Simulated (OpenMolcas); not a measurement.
# C2H3NO: energy and gradient calculation (part 1 of 2)

System: C2H3NO.
Method: PBE0/def2-SVP, RKS (OpenMolcas 26.06).

The geometry comes from this level: GFN2-xTB.

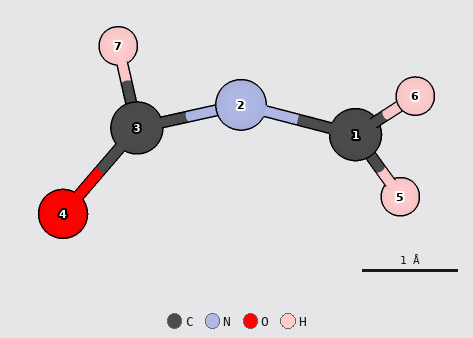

Fig. 1: The input geometry (ball-and-stick view, seen at a tilt; atoms are numbered from 1 in the order of the input). Bond lengths as drawn: C–H 1.08 to 1.11 Å, C–N 1.25 to 1.34 Å and C–O 1.20 Å.

The input
```
* C2H3NO Kohn-Sham DFT
&GATEWAY
BASLIB = $CurrDir
COORD = geom.xyz
BASIS = def2-SVP
GROUP = NoSym
&SEWARD
GRIDINPUT
Grid=UltraFine
End of Grid
&SCF
KSDFT = PBE0
THRESHOLDS = 1e-10 1e-07 1e-07 1e-05
PRORBITALS = 1 2
&ALASKA
```

File geom.xyz
```
7

C     -0.822370     0.884490     0.001260
N      0.299070     0.352770     0.101740
C      0.855890    -0.863790    -0.015250
O      1.286710    -1.367920    -1.016580
H     -1.734850     0.339950    -0.240500
H     -0.909140     1.950330     0.173820
H      1.024690    -1.295840     0.995510
```

Machine: 1 thread of Arm Neoverse V1, 24 GiB of memory available, shared host.

Launched with:
```bash
export MOLCAS_MEM=1860
pymolcas test.inp > test.log
```

What the program printed
```
--- Start Module: gateway ---

                                              &GATEWAY

                       available to each process: 1.9 GB of memory, 1 thread

 Basis Set     1 Label: C.DEF2-SVP
 Basis set is read from library:.
 basistype.tbl is not found

 Basis Set     2 Label: N.DEF2-SVP
 Basis set is read from library:.
 basistype.tbl is not found

 Basis Set     3 Label: C.DEF2-SVP
 Basis set is read from library:.
 basistype.tbl is not found

 Basis Set     4 Label: O.DEF2-SVP
 Basis set is read from library:.
 basistype.tbl is not found

 Basis Set     5 Label: H.DEF2-SVP
 Basis set is read from library:.
 basistype.tbl is not found

++    Symmetry information:
      ---------------------

                    Character Table for C1

                             E
                    a        1  x, y, xy, Rz, z, xz, Ry, yz, Rx, I
--

++    Basis set information:
      ----------------------

      Basis set label: C.DEF2-SVP.........

      Electronic valence basis set:
      ------------------
      Associated Effective Charge   6.000000 au
      Associated Actual Charge      6.000000 au
      Nuclear Model: Point charge

      Shell  nPrim  nBasis  Cartesian Spherical Contaminant
         s       7       3        X
         p       4       2        X
         d       1       1                 X

      Basis set label: N.DEF2-SVP.........

      Electronic valence basis set:
      ------------------
      Associated Effective Charge   7.000000 au
      Associated Actual Charge      7.000000 au
      Nuclear Model: Point charge

      Shell  nPrim  nBasis  Cartesian Spherical Contaminant
         s       7       3        X
         p       4       2        X
         d       1       1                 X

      Basis set label: C.DEF2-SVP.........

      Electronic valence basis set:
      ------------------
      Associated Effective Charge   6.000000 au
      Associated Actual Charge      6.000000 au
      Nuclear Model: Point charge

      Shell  nPrim  nBasis  Cartesian Spherical Contaminant
         s       7       3        X
         p       4       2        X
         d       1       1                 X

      Basis set label: O.DEF2-SVP.........

      Electronic valence basis set:
      ------------------
      Associated Effective Charge   8.000000 au
      Associated Actual Charge      8.000000 au
      Nuclear Model: Point charge

      Shell  nPrim  nBasis  Cartesian Spherical Contaminant
         s       7       3        X
         p       4       2        X
         d       1       1                 X

      Basis set label: H.DEF2-SVP.........

      Electronic valence basis set:
      ------------------
      Associated Effective Charge   1.000000 au
      Associated Actual Charge      1.000000 au
      Nuclear Model: Point charge

      Shell  nPrim  nBasis  Cartesian Spherical Contaminant
         s       4       2        X
         p       1       1        X
--

++    Molecular structure info:
      -------------------------

                    ************************************************
                    **** Cartesian Coordinates / bohr, angstrom ****
                    ************************************************

     Center  Label                x              y              z                     x              y              z
        1      C1              -1.554054       1.671444       0.002381             -0.822370       0.884490       0.001260
        2      N2               0.565160       0.666639       0.192261              0.299070       0.352770       0.101740
        3      C3               1.617398      -1.632327      -0.028818              0.855890      -0.863790      -0.015250
        4      O4               2.431530      -2.584994      -1.921058              1.286710      -1.367920      -1.016580
        5      H5              -3.278391       0.642412      -0.454479             -1.734850       0.339950      -0.240500
        6      H6              -1.718026       3.685590       0.328472             -0.909140       1.950330       0.173820
        7      H7               1.936383      -2.448783       1.881241              1.024690      -1.295840       0.995510

                    ***************************************
                    *    InterNuclear Distances / bohr    *
                    ***************************************

               1 C1            2 N2            3 C3            4 O4            5 H5            6 H6
    1 C1       0.000000
    2 N2       2.353032        0.000000
    3 C3       4.579736        2.537976        0.000000
    4 O4       6.140176        4.303785        2.269572        0.000000
    5 H5       2.059361        3.897659        5.415199        6.720878        0.000000
    6 H6       2.046950        3.787553        6.287522        7.848529        3.508373        0.000000
    7 H7       5.717476        3.799837        2.101590        3.836822        6.496534        7.307279

               7 H7
    7 H7       0.000000

                    *******************************************
                    *    InterNuclear Distances / angstrom    *
                    *******************************************

               1 C1            2 N2            3 C3            4 O4            5 H5            6 H6
    1 C1       0.000000
    2 N2       1.245171        0.000000
    3 C3       2.423492        1.343039        0.000000
    4 O4       3.249241        2.277465        1.201006        0.000000
    5 H5       1.089767        2.062553        2.865600        3.556536        0.000000
    6 H6       1.083199        2.004287        3.327214        4.153263        1.856551        0.000000
    7 H7       3.025558        2.010787        1.112113        2.030359        3.437818        3.866845

               7 H7
    7 H7       0.000000

                    **************************************
                    *    Valence Bond Angles / degree    *
                    **************************************
                          Atom centers                 Phi
                      2 N2       1 C1       5 H5       123.96
                      2 N2       1 C1       6 H6       118.65
                      5 H5       1 C1       6 H6       117.38
                      1 C1       2 N2       3 C3       138.87
                      2 N2       3 C3       4 O4       126.98
                      2 N2       3 C3       7 H7       109.61
                      4 O4       3 C3       7 H7       122.70

           ***************************************************************
           *              Valence Dihedral Angles / degree               *
           ***************************************************************
                    Atom centers                       Phi1     Phi2     Theta
           3 C3       2 N2       1 C1       5 H5        138.87   123.96     0.69
           3 C3       2 N2       1 C1       6 H6        138.87   118.65   179.95
           1 C1       2 N2       3 C3       4 O4        138.87   126.98    88.03
           1 C1       2 N2       3 C3       7 H7        138.87   109.61  -101.46
--

            Nuclear Potential Energy            106.40534108 au

--- Stop Module: gateway /rc=_RC_ALL_IS_WELL_ ---

--- Start Module: seward ---

                                              &SEWARD

                       available to each process: 1.9 GB of memory, 1 thread

               SEWARD will generate:
                  Multipole Moment integrals up to order  2
                  Kinetic Energy integrals
                  Nuclear Attraction integrals (point charge)
                  One-Electron Hamiltonian integrals
                  Velocity integrals
                  Orbital angular momentum around (  0.7801  -0.5200  -0.4662 )
                  Velocity quadrupole around (  0.7801  -0.5200  -0.4662 )
                  Two-Electron Repulsion integrals

                   Integrals are discarded if absolute value <: 1.00E-14
                   Integral cutoff threshold is set to       <: 1.00E-16

            Nuclear Potential Energy            106.40534108 au

      Basis set specifications :
      Symmetry species         a
      Basis functions           71

--- Stop Module: seward /rc=_RC_ALL_IS_WELL_ ---
--- Module seward spent 1 second ---

--- Start Module: scf ---

                                                &SCF

                       available to each process: 1.9 GB of memory, 1 thread

 ###############################################################################
 ###     Minimized-density-differences option turned off!                    ###
 ###############################################################################
++    Input section:
      --------------

      Header of the integral files:

      Cartesian coordinates in angstrom:
      -----------------------------------------------------
      No.  Label        X            Y            Z
      -----------------------------------------------------
       1   C1        -0.82237000   0.88449000   0.00126000
       2   N2         0.29907000   0.35277000   0.10174000
       3   C3         0.85589000  -0.86379000  -0.01525000
       4   O4         1.28671000  -1.36792000  -1.01658000
       5   H5        -1.73485000   0.33995000  -0.24050000
       6   H6        -0.90914000   1.95033000   0.17382000
       7   H7         1.02469000  -1.29584000   0.99551000
      -----------------------------------------------------
      Nuclear repulsion energy =  106.40534108
--

++    Orbital specifications:
      -----------------------

      Symmetry species               1
                                     a
      Frozen orbitals                0
      Occupied orbitals             15
      Secondary orbitals            56
      Deleted orbitals               0
      Total number of orbitals      71
      Number of basis functions     71
--

      Molecular charge                           0.000

      Numerical integration parameters
      --------------------------------
      Radial quadrature type:                         MHL
      Size of radial grid:                            99
      Lebedev angular grid:                           41
      Angular grid pruned with the crowding factor:  1.00E+10
                                 and fading factor:  1.00E+01
      Screening threshold for integral computation:   1.00E-11
      Radial quadrature accuracy:                     1.00E-25
      Maximum batch size:                             128
      AO values are stored on disk
      The same grid will be used for all iterations.

      DFT functional specifications
      -----------------------------
      Using Libxc version: 6.2.2
      Please cite the following reference:
      S. Lehtola, C. Steigemann, M. J.T. Oliveira, and M. A.L. Marques.,  SoftwareX 7, 1–5 (2018) doi:10.1016/j.softx.2017.11.002

      * PBEH (PBE0)

++    Optimization specifications:
      ----------------------------

      SCF Algorithm: Conventional
      D(i)-D(i-1) density differences are used
      Number of density matrices in core                 5
      Maximum number of NDDO SCF iterations            400
      Maximum number of HF SCF iterations              400
      Threshold for SCF energy change             1.00E-10
      Threshold for density matrix                1.00E-07
      Threshold for Fock matrix                   1.00E-07
      Threshold for linear dependence             1.00E-09
      Threshold at which DIIS is turned on        1.50E-01
      Maximum depth in the DIIS procedure                5
      Maximum depth in the BFGS Hessian update          30
      Threshold at which QNR/C2DIIS is turned on  7.50E-02
      Threshold for Norm(delta) (QNR/C2DIIS)      1.00E-05
      All orbitals punched on: SCFORB
--

      Input vectors read from INPORB
      Orbital file label: *Guess orbitals

++ Convergence information
                                   PBE0       iterations: Energy and convergence statistics
```

The OpenMolcas run behind this (7 atoms in its input) took 24 s of wall time on one thread of Arm Neoverse V1. The machine was shared with other jobs, which can slow a run.
